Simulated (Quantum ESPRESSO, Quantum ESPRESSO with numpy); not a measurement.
# Band extrema and thermoelectric coefficients of PbS (Galena), part 4 of 4

How do electrons and holes move in PbS (Galena)? Find the band edges, their curvature and the transport coefficients against doping.

Quantum ESPRESSO 7.5; DFT PBE, scalar-relativistic, plane waves, PseudoDojo norm-conserving pseudopotentials, table sr-pbe-0.4.1-standard.

So far, gap on the ground-state mesh (eV): step 2 (a first look on a coarse mesh) 0.371; step 3 (ground state) 0.369.

The database entry behind the starting cell differs from later determinations by our own check (about 0.1 % short), so it need not match the best structure at ambient conditions.

### Step 6. Boltzmann transport at constant relaxation time

Boltzmann transport with one relaxation time: doping only moves the chemical potential, and τ drops out of the Seebeck and Hall coefficients.

This step: DFT PBE, scalar-relativistic, plane waves, PseudoDojo norm-conserving pseudopotentials, table sr-pbe-0.4.1-standard (Quantum ESPRESSO with numpy post-processing).

This step gave:

| Quantity | Value |
| --- | --- |
| hole density-of-states mass at 300 K | 0.351 m_e, all valleys |
| electron density-of-states mass at 300 K | 0.399 m_e, all valleys; rough where light |
| gap used | 0.3691 eV |

Rigid bands, constant relaxation time; rows that the mesh does not resolve are left out; x, y and z agree. Transport, by row, the first 40 of 47 rows:

| T (K) | doping (cm^-3, + holes) | mu - E_VBM (eV) | S x (uV/K) | sigma/tau x (1/(Ω m s)) | kappa_e/tau x (W/(m K s)) | S² sigma/tau x (W/(m K² s)) | R_H, B along z (cm³/C) | Lorenz number (1e-8 V²/K²) | conductivity mass (m_e) | minority/majority carriers | mean S with tau ~ 1/DOS (uV/K) |
| --- | --- | --- | --- | --- | --- | --- | --- | --- | --- | --- | --- |
| 300 | -1.00e21 | 0.8904 | -25.7 | 8.52e19 | 6.23e14 | 5.63e10 | -0.00451 | 2.44 | 0.331 | 5.80e-18 | -5 |
| 300 | -3.00e20 | 0.6627 | -40.9 | 3.16e19 | 2.29e14 | 5.29e10 | -0.0181 | 2.42 | 0.268 | 1.30e-13 | -10.8 |
| 300 | -1.00e20 | 0.5313 | -67 | 1.26e19 | 8.75e13 | 5.66e10 | -0.0588 | 2.32 | 0.224 | 6.20e-11 | -30.1 |
| 300 | -3.00e19 | 0.4436 | -118.7 | 4.35e18 | 2.79e13 | 6.13e10 | -0.204 | 2.14 | 0.194 | 6.10e-9 | -67.5 |
| 300 | -1.00e19 | 0.3935 | -189.2 | 1.56e18 | 9.29e12 | 5.58e10 | -0.62 | 1.99 | 0.181 | 1.30e-7 | -129.3 |
| 300 | -3.00e18 | 0.3538 | -282.8 | 4.83e17 | 2.75e12 | 3.86e10 | -2.07 | 1.9 | 0.175 | 2.00e-6 | -219.6 |
| 300 | -1.00e18 | 0.3228 | -374.4 | 1.62e17 | 9.16e11 | 2.28e10 | -6.23 | 1.88 | 0.173 | 2.00e-5 | -309.8 |
| 300 | -1.00e17 | 0.2621 | -567.3 | 1.64e16 | 1.23e11 | 5.28e9 | -61.7 | 2.5 | 0.172 | 0.0021 | -501.7 |
| 300 | 1.00e17 | 0.102 | 551.1 | 1.87e16 | 1.33e11 | 5.68e9 | 61.7 | 2.37 | 0.151 | 0.0021 | 488.8 |
| 300 | 1.00e18 | 0.0411 | 357.6 | 1.85e17 | 1.05e12 | 2.37e10 | 6.21 | 1.89 | 0.152 | 2.00e-5 | 295.5 |
| 300 | 3.00e18 | 0.0095 | 266.9 | 5.49e17 | 3.16e12 | 3.91e10 | 2.07 | 1.92 | 0.154 | 1.90e-6 | 206.2 |
| 300 | 3.00e19 | -0.085 | 108.7 | 4.82e18 | 3.14e13 | 5.69e10 | 0.202 | 2.17 | 0.175 | 5.00e-9 | 54.9 |
| 300 | 1.00e20 | -0.1762 | 62.8 | 1.34e19 | 9.43e13 | 5.27e10 | 0.0574 | 2.35 | 0.211 | 4.40e-11 | 19.7 |
| 300 | 3.00e20 | -0.3025 | 42.9 | 3.18e19 | 2.36e14 | 5.86e10 | 0.0169 | 2.48 | 0.266 | 1.10e-13 | 1.5 |
| 300 | 1.00e21 | -0.4765 | 46.7 | 8.44e19 | 6.61e14 | 1.84e11 | 0.00381 | 2.61 | 0.334 | 3.90e-17 | -12 |
| 600 | -1.00e21 | 0.881 | -51.5 | 8.44e19 | 1.23e15 | 2.24e11 | -0.00449 | 2.43 | 0.334 | 7.10e-10 | -10.6 |
| 600 | -3.00e20 | 0.6493 | -81 | 3.09e19 | 4.35e14 | 2.03e11 | -0.018 | 2.34 | 0.273 | 2.10e-7 | -28.1 |
| 600 | -1.00e20 | 0.511 | -127.5 | 1.20e19 | 1.58e14 | 1.94e11 | -0.0584 | 2.2 | 0.236 | 9.10e-6 | -67 |
| 600 | -3.00e19 | 0.4089 | -202.5 | 3.95e18 | 4.96e13 | 1.62e11 | -0.202 | 2.09 | 0.214 | 2.20e-4 | -134.6 |
| 600 | -1.00e19 | 0.3387 | -283.5 | 1.38e18 | 1.92e13 | 1.11e11 | -0.606 | 2.32 | 0.205 | 0.0025 | -211.9 |
| 600 | -3.00e18 | 0.2728 | -350.4 | 4.44e17 | 1.44e13 | 5.45e10 | -1.8 | 5.39 | 0.196 | 0.029 | -276.4 |
| 600 | -1.00e18 | 0.2239 | -279.5 | 2.08e17 | 2.23e13 | 1.63e10 | -2.63 | 17.9 | - | 0.19 | -207.8 |
| 600 | -1.00e17 | 0.1852 | -20.5 | 1.58e17 | 2.82e13 | 66400000 | 0.0506 | 29.7 | - | 0.83 | 18.6 |
| 600 | 1.00e17 | 0.1755 | 60.9 | 1.60e17 | 2.80e13 | 5.92e8 | 1.1 | 29.2 | - | 0.83 | 84.2 |
| 600 | 1.00e18 | 0.1368 | 295.9 | 2.23e17 | 2.13e13 | 1.95e10 | 3.09 | 15.9 | - | 0.19 | 256.3 |
| 600 | 3.00e18 | 0.0877 | 344.6 | 4.87e17 | 1.43e13 | 5.78e10 | 1.85 | 4.89 | 0.179 | 0.029 | 273.2 |
| 600 | 1.00e19 | 0.0212 | 273.3 | 1.51e18 | 2.15e13 | 1.13e11 | 0.607 | 2.37 | 0.187 | 0.0025 | 196 |
| 600 | 3.00e19 | -0.0503 | 194.7 | 4.27e18 | 5.70e13 | 1.62e11 | 0.201 | 2.22 | 0.198 | 2.10e-4 | 117.2 |
| 600 | 1.00e20 | -0.1529 | 126.9 | 1.25e19 | 1.81e14 | 2.01e11 | 0.0572 | 2.42 | 0.226 | 8.60e-6 | 49.9 |
| 600 | 3.00e20 | -0.2819 | 93.5 | 3.09e19 | 4.97e14 | 2.70e11 | 0.0168 | 2.69 | 0.274 | 2.40e-7 | 10.9 |
| 600 | 1.00e21 | -0.455 | 84.6 | 8.36e19 | 1.29e15 | 5.99e11 | 0.00383 | 2.57 | 0.337 | 2.50e-9 | -6.2 |
| 900 | -1.00e21 | 0.8649 | -77.5 | 8.31e19 | 1.81e15 | 5.00e11 | -0.00443 | 2.42 | 0.339 | 5.80e-7 | -17.9 |
| 900 | -3.00e20 | 0.6265 | -119.3 | 2.99e19 | 6.22e14 | 4.25e11 | -0.0178 | 2.31 | 0.283 | 4.20e-5 | -49.2 |
| 900 | -1.00e20 | 0.4765 | -178.1 | 1.12e19 | 2.29e14 | 3.56e11 | -0.0573 | 2.27 | 0.251 | 8.70e-4 | -102.5 |
| 900 | -3.00e19 | 0.355 | -250.7 | 3.69e18 | 1.08e14 | 2.32e11 | -0.187 | 3.25 | 0.232 | 0.014 | -171.4 |
| 900 | -1.00e19 | 0.2689 | -250.9 | 1.54e18 | 1.30e14 | 9.70e10 | -0.373 | 9.36 | - | 0.11 | -177.5 |
| 900 | -3.00e18 | 0.2118 | -116 | 1.02e18 | 1.75e14 | 1.38e10 | -0.236 | 19 | - | 0.46 | -73.9 |
| 900 | -1.00e18 | 0.1916 | -33.6 | 9.70e17 | 1.84e14 | 1.09e9 | -0.0639 | 21 | - | 0.77 | -13 |
| 900 | -1.00e17 | 0.1823 | 7.3 | 9.64e17 | 1.85e14 | 52000000 | 0.0274 | 21.3 | - | 0.97 | 16.4 |
| 900 | 1.00e17 | 0.1802 | 16.5 | 9.65e17 | 1.85e14 | 2.62e8 | 0.0478 | 21.3 | - | 0.97 | 22.9 |

Mean of the diagonal. Seebeck coefficient against p-type doping:

| p-type doping (cm^-3) | 300 K (μV/K) | 600 K (μV/K) | 900 K (μV/K) |
| --- | --- | --- | --- |
| 1.0e17 | 551 | 60.9 | 16.5 |
| 1.0e18 | 358 | 296 | 57.1 |
| 3.0e18 | 267 | 345 | 137 |
| 1.0e19 | - | 273 | 262 |
| 3.0e19 | 109 | 195 | 258 |
| 1.0e20 | 62.8 | 127 | 192 |
| 3.0e20 | 42.9 | 93.5 | 146 |
| 1.0e21 | 46.7 | 84.6 | 116 |

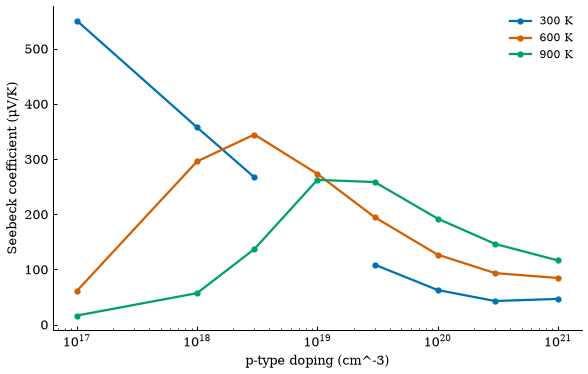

Seebeck coefficient, plotted against p-type doping.

The density of states has structure finer than the step of the table below, so its rows give means over 0.2 eV, whole bins alone (the curve runs from -1.5 to 1.86 eV). Peaks (eV: height): -1.04: 2.79, 1.80: 1.08.

Table of density of states by energy, zero at the valence-band maximum; means over each step:

| energy (eV) | density of states (states/eV/cell) |
| --- | --- |
| -1.4 | 0.966 |
| -1.2 | 1.35 |
| -1.0 | 1.89 |
| -0.8 | 0.962 |
| -0.6 | 0.684 |
| -0.4 | 0.215 |
| -0.2 | 0.0650 |
| 0.0 | 0.00825 |
| 0.2 | 0 |
| 0.4 | 0.0165 |
| 0.6 | 0.0807 |
| 0.8 | 0.171 |
| 1.0 | 0.302 |
| 1.2 | 0.520 |
| 1.4 | 0.763 |
| 1.6 | 0.912 |

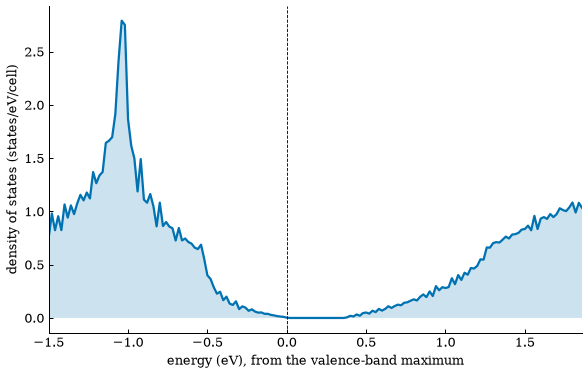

Density of states against energy.

The hot, lightly doped rows show conduction by both carriers. Its onset is set by the gap, which a semilocal level does not get right.

Settings: bands on 20×20×20 points, 1607 star functions (5 a point), sums on 120×120×120; no shift of the gap.

The thermal density-of-states mass of electrons, 0.40 mₑ, agrees with 0.37 mₑ from the curvature and the valley count.

### Step 7. Results

| Quantity | Value |
| --- | --- |
| gap | 0.369 eV, direct |
| valence-band maximum | L |
| conduction-band minimum | L |
| electron masses (mₑ) | 0.126, 0.157, 0.157 |
| electron valleys | 4 |
| hole masses (mₑ) | 0.119, 0.119, 0.146 |
| hole valleys | 4 |
| Seebeck coefficient at 300 K, n-type 1e19 cm⁻³ (x, y, z) | -189, -189, -189 µV/K |

PbS (Galena) has a direct gap of 0.37 eV at this level, from L to L, with conductivity masses of 0.14 mₑ (from the curvature) for electrons and 0.13 mₑ for holes. At 1e20 cm⁻³ and 300 K the power factor over τ is about equal for electrons and holes. At low doping and high temperature, carriers excited across this gap cut the Seebeck coefficient and raise the Lorenz number. Between 1e17 and 1e18 cm⁻³ the Seebeck coefficient of holes falls by 193 µV/K, the (k/e) ln 10 = 198 µV/K a decade of a non-degenerate gas. Semilocal functionals usually give gaps that are too small, and light masses that are too light along with them. Spin–orbit coupling is left out, which can shift and split bands of the heavier elements.

Measured cost of this study's runs, whether or not they are used above (Quantum ESPRESSO's pw.x, PBE, PbS, 2 atoms, cutoff 62 Ry), all on 4 MPI ranks of Arm Neoverse V2, shared host:

| run | k-mesh | dense mesh | wall time |
| --- | --- | --- | --- |
| SCF | 6×6×6 | – | 3.2 s |
| SCF | 10×10×10 | – | 8.3 s |
| states at fixed density | 20×20×20 | 20×20×20 | 27 s |
| bands at fixed density | – | – | 14 s |

Each time is that of one step. Some steps read the files of earlier runs, which need not all be listed here.

[Hosts, paths, dates, database ids (printed as entryN), source tags and the programs' standing remarks are cut or masked in the printed files.]
